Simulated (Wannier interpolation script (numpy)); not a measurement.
# AlRu: orbital against spin Hall effect

AlRu (space group Pm3̄m, No. 221); a = 2.992 Å. The run is a PBE calculation with spin–orbit coupling in Quantum ESPRESSO; Wannier functions (5 × 5 × 5 k-points) carry it to the 105 × 105 × 105 points of the sum, with Fermi occupations at 300 K. Both curves are the component with angular momentum along z, current along x and field along y. The orbital current counts angular momentum about the atoms, in d and f shells and in the p shells of p-block atoms. Counting the metals' outer p shells too can change it greatly.

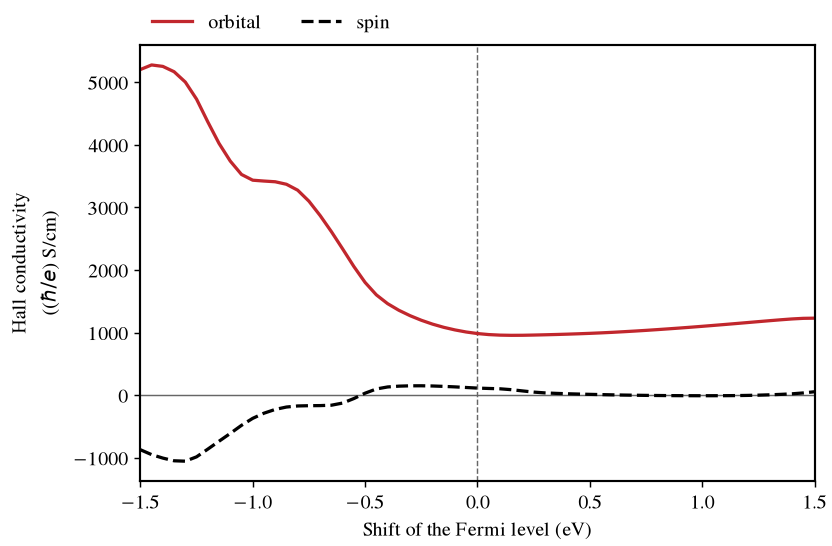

At the Fermi level the orbital Hall conductivity is 984 (ħ/e) S/cm and the spin Hall conductivity 113 (ħ/e) S/cm. The orbital part is 8.7 times as large and has the same sign. The shift moves the filling alone; the bands stay those of the pure crystal. The sum holds the intrinsic contribution only, without scattering.

Measured cost of this study's runs, whether or not they are used above (PBE, spin-orbit, AlRu, 2 atoms, cutoff 966 eV), on shared hosts:

| program | run | k-mesh | hardware | wall time |
| --- | --- | --- | --- | --- |
| Quantum ESPRESSO's pw.x | SCF | 7×7×7 | 2 MPI ranks of Arm Neoverse V2 | 13 s |
| Quantum ESPRESSO's pw.x | states at fixed density | 5×5×5 | 2 MPI ranks of Arm Neoverse V2 | 2.7 min |
| Wannier interpolation script | sums over meshes up to 105×105×105 | 5×5×5 | 2 threads of Arm Neoverse V2 | 72 s |

Each time is that of one step. Some steps read the files of earlier runs, which need not all be listed here.
